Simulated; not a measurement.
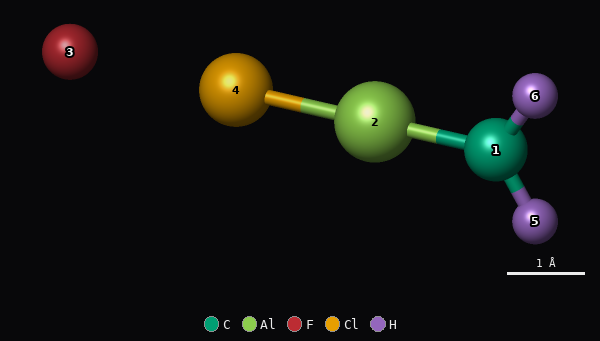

Figure 1. The structure (ball-and-stick view, seen at a tilt; atoms are numbered from 1 in the order of the input). Sticks mark near contacts. Bond lengths as drawn: Al–C 1.79 Å, Al–Cl 2.06 Å and C–H 1.09 Å.

**Single-point calculation of CH2AlClF (charge −1)**

System: CH2AlClF, charge −1.
Method: RKS wB97M-V/def2-TZVPPD.

The geometry comes from this level: PBE0-D4/def2-TZVPD.

## What the program printed
```
Functional definition: wB97M-V
  name "wB97M-V"
  cite "Mardirossian & Head-Gordon, J. Chem. Phys. 144, 214110 (2016) doi:10.1063/1.4952647"
  cite "Becke, J. Chem. Phys. 107, 8554 (1997) doi:10.1063/1.475007"
  cite "Vydrov & Van Voorhis, J. Chem. Phys. 133, 244103 (2010) doi:10.1063/1.3521275"
  # Of w^i u^j: cxij and so on, Table III.
  parameter omega = 0.3/bohr
  parameter cx = 0.15
  parameter cx01 = 1.007
  parameter cx10 = 0.259
  parameter css00 = 0.443
  parameter css04 = -1.437
  parameter css10 = -4.535
  parameter css20 = -3.390
  parameter css43 = 4.278
  parameter cos00 = 1.000
  parameter cos10 = 1.358
  parameter cos20 = 2.924
  parameter cos21 = -8.812
  parameter cos60 = -1.390
  parameter cos61 = 9.142
  parameter b = 6.0
  parameter c = 0.01
  gx(w, u) = 1 - cx + cx01*u + cx10*w
  gss(w, u) = css00 + css04*u^4 + css10*w + css20*w^2 + css43*w^4*u^3
  gos(w, u) = cos00 + cos10*w + (cos20 + cos21*u)*w^2 + (cos60 + cos61*u)*w^6
  exchange = spin_sum(e_x_unif_sr(omega)*gx(b97_w, b97_u_x)) + cx*exact_x_sr(omega) + exact_x_lr(omega)
  correlation = spin_sum(e_c_pw_mod_same_spin*gss(b97_w, b97_u_same))
      + integral(e_c_pw_mod_opposite_spin*gos(b97_w_opposite, b97_u_opposite)) + vv10(b, c)
1117 factors; their error is unknown
288 factors; integrals over basis functions are off by at most 6.2e-5 eV
mean field evaluation 1: about -22900.5590 eV, gradient 4.6e1 eV
mean field evaluation 2: about -22898.4368 eV, gradient 5.9e1 eV
mean field evaluation 4: about -22906.0456 eV, gradient 4.0e0 eV
mean field evaluation 8: about -22906.0886 eV, gradient 9.4e-2 eV
mean field evaluation 16: about -22906.1196 eV, gradient 2.3e-4 eV
mean field -22906.11957004 eV, -841.7843678733 hartree, gradient 2.5e-5 eV, S^2 0.000000; 0 other end points of the search recorded, 0 dependent functions left out
reference -22906.11963300 eV, -841.7843701873 hartree; 24, 24 occupied and 186, 186 virtual orbitals, 1117 factors
Total energy: -22906.11963300 eV, -841.7843701873 hartree
```

This output came from the following input.

## The input
```yaml
crystal:
  periodic: [false, false, false]
  atoms:
    - {symbol: C, position_ang: [-0.134560, 1.338827, 0.069983]}
    - {symbol: Al, position_ang: [-0.501623, -0.365898, -0.349897]}
    - {symbol: F, position_ang: [-1.424123, -4.663643, -1.414783]}
    - {symbol: Cl, position_ang: [-0.922485, -2.323376, -0.834972]}
    - {symbol: H, position_ang: [0.852449, 1.659731, 0.390625]}
    - {symbol: H, position_ang: [-0.884211, 2.123673, 0.024706]}
basis:
  gaussian: {orbitals: "def2-TZVPPD.json"}
total_charge: -1
hamiltonian: {xc: {name: wB97M-V}}
```

Command:
```bash
dft run in.yaml --threads 2 --pin off --events-out ev --progress --plain --max-ram 4352MiB
```

## Results in brief

```csv
quantity,value
outcome,converged
total energy,−22906.1196 eV
SCF solution under orbital rotations,stable
hardware,"2 threads of Arm Neoverse V2, 23 GiB of memory available, shared host"
wall time,13 s (CPU time 24 s)
peak memory,0.48 GiB
```
